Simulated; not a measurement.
# HfI3F: single points with varied inputs

Aim: run HfI3F under a spread of inputs, and see what each costs and gives.

Method: the settings change from run to run; program: unnamed code, Gaussian basis.

## Step 1: The relaxed structure

An earlier PBE0-D4 in a triple-zeta def2 set relaxation fixed the geometry. Hf, I take a core potential in def2 sets; no spin-orbit term is included.

SMILES `[F][Hf]([I])([I])[I]`, 5 atoms, charge 0, spin multiplicity 1.

Atoms are counted from 1 here; the program's logs count them from 0.

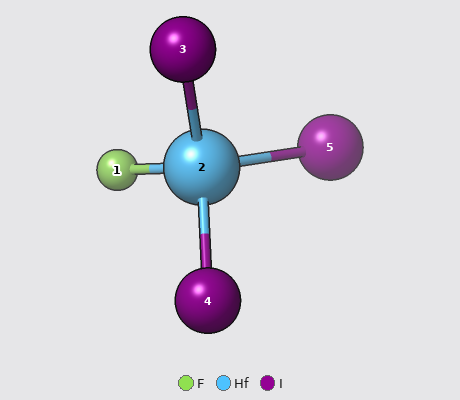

The structure; fluorine green, hafnium blue, iodine purple; atoms are numbered from 1 in the order of the file.

## Step 2: r2SCAN0/def2-SVP

This run has multiplicity 3, relativity set to scalar, the search for lower states set to off.

in.yaml reads:

```yaml
crystal:
  periodic: [false, false, false]
  atoms:
    - {symbol: F, position_ang: [-0.602756, -0.036014, 1.913365]}
    - {symbol: Hf, position_ang: [-0.033176, -0.016233, 0.127072]}
    - {symbol: I, position_ang: [2.131890, -1.590091, -0.104489]}
    - {symbol: I, position_ang: [-2.023554, -0.941049, -1.422528]}
    - {symbol: I, position_ang: [0.577596, 2.509686, -0.554720]}
basis:
  gaussian: {orbitals: def2-SVP}
magnetization: {spin_polarized: true, initial_magnetization: 2}
hamiltonian: {xc: {name: r2SCAN0}, pseudopotentials: {relativity: scalar}}
scf: {lower_state_search: off}
```

Launch:

```
$ dft run in.yaml --threads 4 --pin off --events-out ev --progress --plain --max-ram 11315MiB
```

Output:

```text
Functional definition: r2SCAN0
  name "r2SCAN0"
  cite "Bursch, Neugebauer, Ehlert & Grimme, J. Chem. Phys. 156, 134105 (2022) doi:10.1063/5.0086040"
  cite "Furness, Kaplan, Ning, Perdew & Sun, J. Phys. Chem. Lett. 11, 8208 (2020) doi:10.1021/acs.jpclett.0c02405"
  cite "Furness, Kaplan, Ning, Perdew & Sun, J. Phys. Chem. Lett. 11, 9248 (2020) doi:10.1021/acs.jpclett.0c03077"
  parent r2scan
  parameter a = 0.25
  parameter k0 = 0.174
  parameter k1 = 0.065
  parameter a1 = 4.9479
  exchange = (1 - a)*r2scan_x(k0 = k0, k1 = k1, a1 = a1) + a*exact_x
  correlation = r2scan_c
these checks for a lower state are left out or cut short: stability, starts, cluster_reference, orbital_swaps, neighbouring_geometries, increment
1452 factors; integrals over basis functions are off by at most 3.6e-4 eV
mean field evaluation 1: about -28333.2181 eV, gradient 2.3e1 eV
mean field evaluation 2: about -28310.9047 eV, gradient 7.2e1 eV
mean field evaluation 4: about -28335.0963 eV, gradient 4.6e0 eV
mean field evaluation 8: about -28335.3584 eV, gradient 7.1e-1 eV
mean field evaluation 16: about -28335.3688 eV, gradient 2.5e-2 eV
mean field evaluation 32: about -28335.3688 eV, gradient 1.5e-3 eV
mean field -28335.37110474 eV, -1041.3056816950 hartree, gradient 9.6e-6 eV, S^2 2.008794; 0 other end points of the search recorded, 0 dependent functions left out
reference -28335.37112275 eV, -1041.3056823566 hartree; 49, 47 occupied and 75, 77 virtual orbitals, 1452 factors
Total energy: -28335.37112275 eV, -1041.3056823566 hartree
Relativity: scalar
Checks for a lower state left out: stability, starts, cluster_reference, orbital_swaps, neighbouring_geometries, increment
```

Wall time 20 s (4 threads of Arm Neoverse V1, shared host); peak memory 0.59 GiB.

⟨S²⟩ 2.009.

## Step 3: wB97M-V/def2-TZVP

Edit in.yaml of step 2 so:

```diff
@@ -9,5 +9,4 @@
 basis:
-  gaussian: {orbitals: def2-SVP}
-magnetization: {spin_polarized: true, initial_magnetization: 2}
-hamiltonian: {xc: {name: r2SCAN0}, pseudopotentials: {relativity: scalar}}
-scf: {lower_state_search: off}
+  gaussian: {orbitals: def2-TZVP}
+hamiltonian: {xc: {name: wB97M-V}}
+output: {forces: true}
```

Same command.

Output:

```text
Functional definition: wB97M-V
  name "wB97M-V"
  cite "Mardirossian & Head-Gordon, J. Chem. Phys. 144, 214110 (2016) doi:10.1063/1.4952647"
  cite "Becke, J. Chem. Phys. 107, 8554 (1997) doi:10.1063/1.475007"
  cite "Vydrov & Van Voorhis, J. Chem. Phys. 133, 244103 (2010) doi:10.1063/1.3521275"
  # Of w^i u^j: cxij and so on, Table III.
  parameter omega = 0.3/bohr
  parameter cx = 0.15
  parameter cx01 = 1.007
  parameter cx10 = 0.259
  parameter css00 = 0.443
  parameter css04 = -1.437
  parameter css10 = -4.535
  parameter css20 = -3.390
  parameter css43 = 4.278
  parameter cos00 = 1.000
  parameter cos10 = 1.358
  parameter cos20 = 2.924
  parameter cos21 = -8.812
  parameter cos60 = -1.390
  parameter cos61 = 9.142
  parameter b = 6.0
  parameter c = 0.01
  gx(w, u) = 1 - cx + cx01*u + cx10*w
  gss(w, u) = css00 + css04*u^4 + css10*w + css20*w^2 + css43*w^4*u^3
  gos(w, u) = cos00 + cos10*w + (cos20 + cos21*u)*w^2 + (cos60 + cos61*u)*w^6
  exchange = spin_sum(e_x_unif_sr(omega)*gx(b97_w, b97_u_x)) + cx*exact_x_sr(omega) + exact_x_lr(omega)
  correlation = spin_sum(e_c_pw_mod_same_spin*gss(b97_w, b97_u_same))
      + integral(e_c_pw_mod_opposite_spin*gos(b97_w_opposite, b97_u_opposite)) + vv10(b, c)
1681 factors; their error is unknown
321 factors; integrals over basis functions are off by at most 3.5e-5 eV
mean field evaluation 1: about -28327.7303 eV, gradient 4.2e1 eV
mean field evaluation 2: about -28321.5083 eV, gradient 8.0e1 eV
mean field evaluation 4: about -28331.5968 eV, gradient 1.7e0 eV
mean field evaluation 8: about -28331.6044 eV, gradient 6.2e-2 eV
mean field evaluation 16: about -28332.0970 eV, gradient 1.4e-4 eV
mean field -28332.09703953 eV, -1041.1853620175 hartree, gradient 4.4e-5 eV, S^2 0.000000; 0 other end points of the search recorded, 0 dependent functions left out
the calculation of the forces begins
reference -28332.09708785 eV, -1041.1853637933 hartree; 48, 48 occupied and 173, 173 virtual orbitals, 1681 factors
Total energy: -28332.09708785 eV, -1041.1853637933 hartree
Atom 0 at    -0.602756    -0.036014     1.913365 Å, force    -0.022171    -0.000668     0.068743 eV/Å
Atom 1 at    -0.033176    -0.016233     0.127072 Å, force     0.030625     0.000826    -0.094724 eV/Å
Atom 2 at     2.131890    -1.590091    -0.104489 Å, force    -0.005394     0.002138     0.007784 eV/Å
Atom 3 at    -2.023554    -0.941049    -1.422528 Å, force     0.000207     0.001200     0.009713 eV/Å
Atom 4 at     0.577596     2.509686    -0.554720 Å, force    -0.003267    -0.003496     0.008484 eV/Å
Dipole moment:     0.023310     0.000802    -0.073141 e Å
```

It took 20 s on 4 threads of Arm Neoverse V1, shared host; peak memory 1.1 GiB.

Largest force 0.100 eV/Å, dipole 0.37 D.

## Step 4: BLYP/def2-SVP

This run has multiplicity 3, D3(BJ) dispersion.

Edit in.yaml of step 3 so:

```diff
@@ -9,4 +9,4 @@
 basis:
-  gaussian: {orbitals: def2-TZVP}
-hamiltonian: {xc: {name: wB97M-V}}
-output: {forces: true}
+  gaussian: {orbitals: def2-SVP}
+magnetization: {spin_polarized: true, initial_magnetization: 2}
+hamiltonian: {xc: {name: BLYP}, dispersion: d3bj}
```

Launched as before.

Output:

```text
Functional definition: BLYP
  name "BLYP"
  cite "Becke, Phys. Rev. A 38, 3098 (1988) doi:10.1103/PhysRevA.38.3098"
  cite "Lee, Yang & Parr, Phys. Rev. B 37, 785 (1988) doi:10.1103/PhysRevB.37.785"
  parameter beta = 0.0042
  parameter a = 0.04918
  parameter b = 0.132
  parameter c = 0.2533
  parameter d = 0.349
  exchange = b88_x(beta = beta)
  correlation = lyp_c(a = a, b = b, c = c, d = d)
1410 factors; their error is unknown
mean field evaluation 1: about -28318.8389 eV, gradient 3.0e1 eV
mean field evaluation 2: about -28258.8170 eV, gradient 1.1e2 eV
mean field evaluation 4: about -28320.8863 eV, gradient 1.6e1 eV
mean field evaluation 8: about -28322.3726 eV, gradient 4.9e0 eV
mean field evaluation 16: about -28322.6137 eV, gradient 1.8e-2 eV
mean field evaluation 32: about -28322.6139 eV, gradient 7.5e-5 eV
mean field evaluation 64: about -28321.0490 eV, gradient 6.5e0 eV
mean field evaluation 96: about -28322.6139 eV, gradient 8.1e-3 eV
mean field evaluation 128: about -28322.0191 eV, gradient 3.3e-1 eV
mean field evaluation 160: about -28322.5333 eV, gradient 6.0e-1 eV
mean field evaluation 192: about -28321.7241 eV, gradient 4.7e0 eV
mean field evaluation 224: about -28321.4272 eV, gradient 1.3e0 eV
mean field evaluation 256: about -28321.9805 eV, gradient 2.2e0 eV
mean field -28322.61390538 eV, -1040.8368632656 hartree, gradient 1.7e-6 eV, S^2 2.001844; 17 other end points of the search recorded, 0 dependent functions left out
reference -28322.61429191 eV, -1040.8368774704 hartree; 49, 47 occupied and 75, 77 virtual orbitals, 1410 factors
Total energy: -28323.15295664 eV, -1040.8566730340 hartree
```

It took 62 s on 4 threads of Arm Neoverse V1, shared host; peak memory 0.43 GiB.

⟨S²⟩ 2.002.

## Step 5: SVWN5/def2-TZVP

Options: unrestricted orbitals.

Edit in.yaml of step 4 so:

```diff
@@ -9,4 +9,4 @@
 basis:
-  gaussian: {orbitals: def2-SVP}
-magnetization: {spin_polarized: true, initial_magnetization: 2}
-hamiltonian: {xc: {name: BLYP}, dispersion: d3bj}
+  gaussian: {orbitals: def2-TZVP}
+magnetization: {spin_polarized: true, initial_magnetization: 0}
+hamiltonian: {xc: {name: SVWN5}}
```

The command is unchanged.

Output:

```text
Functional definition: SVWN5
  name "SVWN5"
  cite "Dirac, Proc. Camb. Phil. Soc. 26, 376 (1930) doi:10.1017/S0305004100016108"
  cite "Slater, Phys. Rev. 81, 385 (1951) doi:10.1103/PhysRev.81.385"
  cite "Vosko, Wilk & Nusair, Can. J. Phys. 58, 1200 (1980) doi:10.1139/p80-159"
  exchange = slater_x
  correlation = vwn5_c
1602 factors; their error is unknown
mean field evaluation 1: about -28280.7288 eV, gradient 2.8e1 eV
mean field evaluation 2: about -28252.6677 eV, gradient 9.8e1 eV
mean field evaluation 4: about -28282.4139 eV, gradient 1.3e1 eV
mean field evaluation 8: about -28283.2404 eV, gradient 1.0e-1 eV
mean field evaluation 16: about -28283.2228 eV, gradient 3.0e-4 eV
mean field -28283.22279345 eV, -1039.3892666024 hartree, gradient 9.8e-6 eV, S^2 0.000000; 0 other end points of the search recorded, 0 dependent functions left out
reference -28283.22283031 eV, -1039.3892679570 hartree; 48, 48 occupied and 173, 173 virtual orbitals, 1602 factors
Total energy: -28283.22283031 eV, -1039.3892679570 hartree
```

It took 2.7 s on 4 threads of Arm Neoverse V1, shared host; peak memory 0.38 GiB.

⟨S²⟩ 0.000.

## Step 6: SPW92/def2-SVPD

Options: high accuracy.

Edit in.yaml of step 5 so:

```diff
@@ -9,4 +9,5 @@
 basis:
-  gaussian: {orbitals: def2-TZVP}
-magnetization: {spin_polarized: true, initial_magnetization: 0}
-hamiltonian: {xc: {name: SVWN5}}
+  gaussian: {orbitals: def2-SVPD}
+hamiltonian: {xc: {name: SPW92}}
+accuracy: high
+output: {forces: true}
```

The command is unchanged.

Output:

```text
Functional definition: SPW92
  name "SPW92"
  cite "Dirac, Proc. Camb. Phil. Soc. 26, 376 (1930) doi:10.1017/S0305004100016108"
  cite "Slater, Phys. Rev. 81, 385 (1951) doi:10.1103/PhysRev.81.385"
  cite "Perdew & Wang, Phys. Rev. B 45, 13244 (1992) doi:10.1103/PhysRevB.45.13244"
  exchange = slater_x
  correlation = pw_c
3618 factors; integrals over basis functions are off by at most 3.6e-9 eV
mean field evaluation 1: about -28275.6533 eV, gradient 3.7e1 eV
mean field evaluation 2: about -28243.4071 eV, gradient 1.5e2 eV
mean field evaluation 4: about -28277.0908 eV, gradient 1.8e1 eV
mean field evaluation 8: about -28278.0646 eV, gradient 3.6e-1 eV
mean field evaluation 16: about -28278.0649 eV, gradient 4.4e-5 eV
mean field -28278.06491992 eV, -1039.1997182463 hartree, gradient 3.9e-8 eV, S^2 0.000000; 0 other end points of the search recorded, 0 dependent functions left out
the calculation of the forces begins
reference -28278.06492540 eV, -1039.1997184477 hartree; 48, 48 occupied and 115, 115 virtual orbitals, 3618 factors
Total energy: -28278.06492540 eV, -1039.1997184477 hartree
Atom 0 at    -0.602756    -0.036014     1.913365 Å, force    -0.098345    -0.003434     0.308145 eV/Å
Atom 1 at    -0.033176    -0.016233     0.127072 Å, force     0.140815     0.004860    -0.441137 eV/Å
Atom 2 at     2.131890    -1.590091    -0.104489 Å, force    -0.136532     0.101336     0.006421 eV/Å
Atom 3 at    -2.023554    -0.941049    -1.422528 Å, force     0.130632     0.059568     0.091208 eV/Å
Atom 4 at     0.577596     2.509686    -0.554720 Å, force    -0.036570    -0.162331     0.035362 eV/Å
Dipole moment:     0.037760     0.001313    -0.118468 e Å
```

Run time: 10 s. Hardware: 4 threads of Arm Neoverse V1, shared host; peak memory 0.8 GiB.

Largest force 0.463 eV/Å, dipole 0.60 D.

## Step 7: SVWN5/def2-SVPD

This run has charge +1, multiplicity 2, atoms shaken by 0.03 Å, density fitting with def2-universal-jkfit, high accuracy.

in.yaml reads:

```yaml
crystal:
  periodic: [false, false, false]
  atoms:
    - {symbol: F, position_ang: [-0.612742, 0.007985, 1.933811]}
    - {symbol: Hf, position_ang: [-0.029106, -0.054169, 0.161529]}
    - {symbol: I, position_ang: [2.098545, -1.607302, -0.133890]}
    - {symbol: I, position_ang: [-2.024593, -0.993504, -1.362261]}
    - {symbol: I, position_ang: [0.562748, 2.475406, -0.539456]}
basis:
  gaussian: {orbitals: def2-SVPD, fitting: {mean_field: def2-universal-jkfit}}
total_charge: 1
magnetization: {spin_polarized: true, initial_magnetization: 1}
hamiltonian: {xc: {name: SVWN5}}
accuracy: high
output: {forces: true}
```

Same command.

Output:

```text
Functional definition: SVWN5
  name "SVWN5"
  cite "Dirac, Proc. Camb. Phil. Soc. 26, 376 (1930) doi:10.1017/S0305004100016108"
  cite "Slater, Phys. Rev. 81, 385 (1951) doi:10.1103/PhysRev.81.385"
  cite "Vosko, Wilk & Nusair, Can. J. Phys. 58, 1200 (1980) doi:10.1139/p80-159"
  exchange = slater_x
  correlation = vwn5_c
958 factors; integrals over basis functions are off by at most 1.5e-1 eV
mean field evaluation 1: about -28259.1315 eV, gradient 5.0e1 eV
mean field evaluation 2: about -28038.6910 eV, gradient 2.0e2 eV
mean field evaluation 4: about -28250.7152 eV, gradient 6.1e1 eV
mean field evaluation 8: about -28268.7252 eV, gradient 8.1e0 eV
mean field evaluation 16: about -28269.5417 eV, gradient 5.3e-3 eV
mean field evaluation 32: about -28269.5417 eV, gradient 1.7e-8 eV
mean field evaluation 64: about -28268.9677 eV, gradient 1.6e-1 eV
mean field -28269.54173035 eV, -1038.8864968067 hartree, gradient 1.7e-8 eV, S^2 0.751924; 10 other end points of the search recorded, 0 dependent functions left out
the calculation of the forces begins
reference -28269.54173799 eV, -1038.8864970874 hartree; 48, 47 occupied and 115, 116 virtual orbitals, 958 factors
Total energy: -28269.54173799 eV, -1038.8864970874 hartree
Atom 0 at    -0.612742     0.007985     1.933811 Å, force     0.047820    -0.078782     0.004947 eV/Å
Atom 1 at    -0.029106    -0.054169     0.161529 Å, force    -0.367714     0.355296     0.278550 eV/Å
Atom 2 at     2.098545    -1.607302    -0.133890 Å, force     0.302044    -0.208549    -0.079097 eV/Å
Atom 3 at    -2.024593    -0.993504    -1.362261 Å, force    -0.004671    -0.012823    -0.107835 eV/Å
Atom 4 at     0.562748     2.475406    -0.539456 Å, force     0.022520    -0.055142    -0.096565 eV/Å
Dipole moment:     0.101856    -0.013273    -0.312584 e Å
```

Run time: 13 s. Hardware: 4 threads of Arm Neoverse V1, shared host; peak memory 0.49 GiB.

Largest force 0.582 eV/Å, ⟨S²⟩ 0.752.

## Step 8: wB97X/def2-SVPD

in.yaml reads:

```yaml
crystal:
  periodic: [false, false, false]
  atoms:
    - {symbol: F, position_ang: [-0.602756, -0.036014, 1.913365]}
    - {symbol: Hf, position_ang: [-0.033176, -0.016233, 0.127072]}
    - {symbol: I, position_ang: [2.131890, -1.590091, -0.104489]}
    - {symbol: I, position_ang: [-2.023554, -0.941049, -1.422528]}
    - {symbol: I, position_ang: [0.577596, 2.509686, -0.554720]}
basis:
  gaussian: {orbitals: def2-SVPD}
hamiltonian: {xc: {name: wB97X}}
output: {forces: true}
```

Same command.

Output:

```text
Functional definition: wB97X
  name "wB97X"
  cite "Chai & Head-Gordon, J. Chem. Phys. 128, 084106 (2008) doi:10.1063/1.2834918"
  cite "Becke, J. Chem. Phys. 107, 8554 (1997) doi:10.1063/1.475007"
  parameter omega = 0.3/bohr
  parameter cx = 0.157706
  parameter cx1 = 0.726479
  parameter cx2 = 1.04760
  parameter cx3 = -5.70635
  parameter cx4 = 13.2794
  parameter css1 = -4.33879
  parameter css2 = 18.2308
  parameter css3 = -31.7430
  parameter css4 = 17.2901
  parameter cos1 = 2.37031
  parameter cos2 = -11.3995
  parameter cos3 = 6.58405
  parameter cos4 = -3.78132
  # The coefficients of nought are those of the uniform gas.
  exchange = spin_sum(e_x_unif_sr(omega)*poly(b97_u_x, 1 - cx, cx1, cx2, cx3, cx4)) + cx*exact_x_sr(omega)
      + exact_x_lr(omega)
  correlation = spin_sum(e_c_pw_same_spin*poly(b97_u_same, 1, css1, css2, css3, css4))
      + integral(e_c_pw_opposite_spin*poly(b97_u_opposite, 1, cos1, cos2, cos3, cos4))
1867 factors; integrals over basis functions are off by at most 3.1e-4 eV
543 factors; integrals over basis functions are off by at most 3.3e-5 eV
mean field evaluation 1: about -28331.2698 eV, gradient 4.3e1 eV
mean field evaluation 2: about -28324.4358 eV, gradient 8.0e1 eV
mean field evaluation 4: about -28335.5547 eV, gradient 1.4e0 eV
mean field evaluation 8: about -28335.6325 eV, gradient 4.0e-2 eV
mean field evaluation 16: about -28335.6326 eV, gradient 8.6e-5 eV
mean field -28335.63255084 eV, -1041.3152896616 hartree, gradient 1.5e-5 eV, S^2 0.000000; 0 other end points of the search recorded, 0 dependent functions left out
the calculation of the forces begins
reference -28335.63247838 eV, -1041.3152869991 hartree; 48, 48 occupied and 115, 115 virtual orbitals, 1867 factors
Total energy: -28335.63247838 eV, -1041.3152869991 hartree
Atom 0 at    -0.602756    -0.036014     1.913365 Å, force    -0.213502    -0.007434     0.669244 eV/Å
Atom 1 at    -0.033176    -0.016233     0.127072 Å, force     0.180678     0.006153    -0.565775 eV/Å
Atom 2 at     2.131890    -1.590091    -0.104489 Å, force     0.124402    -0.093913     0.000666 eV/Å
Atom 3 at    -2.023554    -0.941049    -1.422528 Å, force    -0.123391    -0.055304    -0.077920 eV/Å
Atom 4 at     0.577596     2.509686    -0.554720 Å, force     0.031813     0.150498    -0.026215 eV/Å
Dipole moment:     0.029604     0.001031    -0.092918 e Å
```

It took 14 s on 4 threads of Arm Neoverse V1, shared host; peak memory 0.88 GiB.

Largest force 0.703 eV/Å, dipole 0.47 D.

## Step 9: The runs in one table

```csv
level,charge,multiplicity,geometry,functions,energy (eV),time
r2SCAN0/def2-SVP,0,3,relaxed,124,-28335.371,20 s
wB97M-V/def2-TZVP,0,1,relaxed,221,-28332.097,20 s
BLYP/def2-SVP,0,3,relaxed,124,-28323.153,62 s
SVWN5/def2-TZVP,0,1,relaxed,221,-28283.223,2.7 s
SPW92/def2-SVPD,0,1,relaxed,163,-28278.065,10 s
SVWN5/def2-SVPD,1,2,shaken,163,-28269.542,13 s
wB97X/def2-SVPD,0,1,relaxed,163,-28335.632,14 s
```

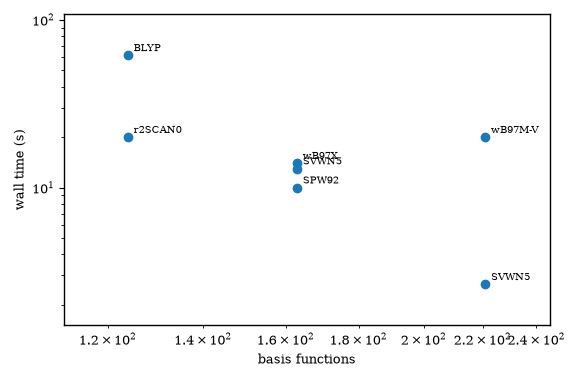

Wall time against the number of basis functions (shared host).

## Step 10: Outcome

| quantity | value |
| --- | --- |
| runs | 7 |
| quickest | SVWN5/def2-TZVP, 2.7 s |
| slowest | BLYP/def2-SVP, 62 s |
| spread of total energies, same state and geometry | 57.6 eV |
| dipole, same state and geometry | 0.37 to 0.60 D |

In words: BLYP/def2-SVP took 23 times as long as SVWN5/def2-TZVP. The jobs differ in tasks and options as well as level. The totals spread over 58 eV; they can't be compared across methods or bases. At the PBE0-D4/def2-TZVP geometry and in the same state, the sound runs without point charges leave forces up to 0.70 eV/Å (wB97X/def2-SVPD). At that geometry and state the dipole changes by 62 % between the lowest and highest value.
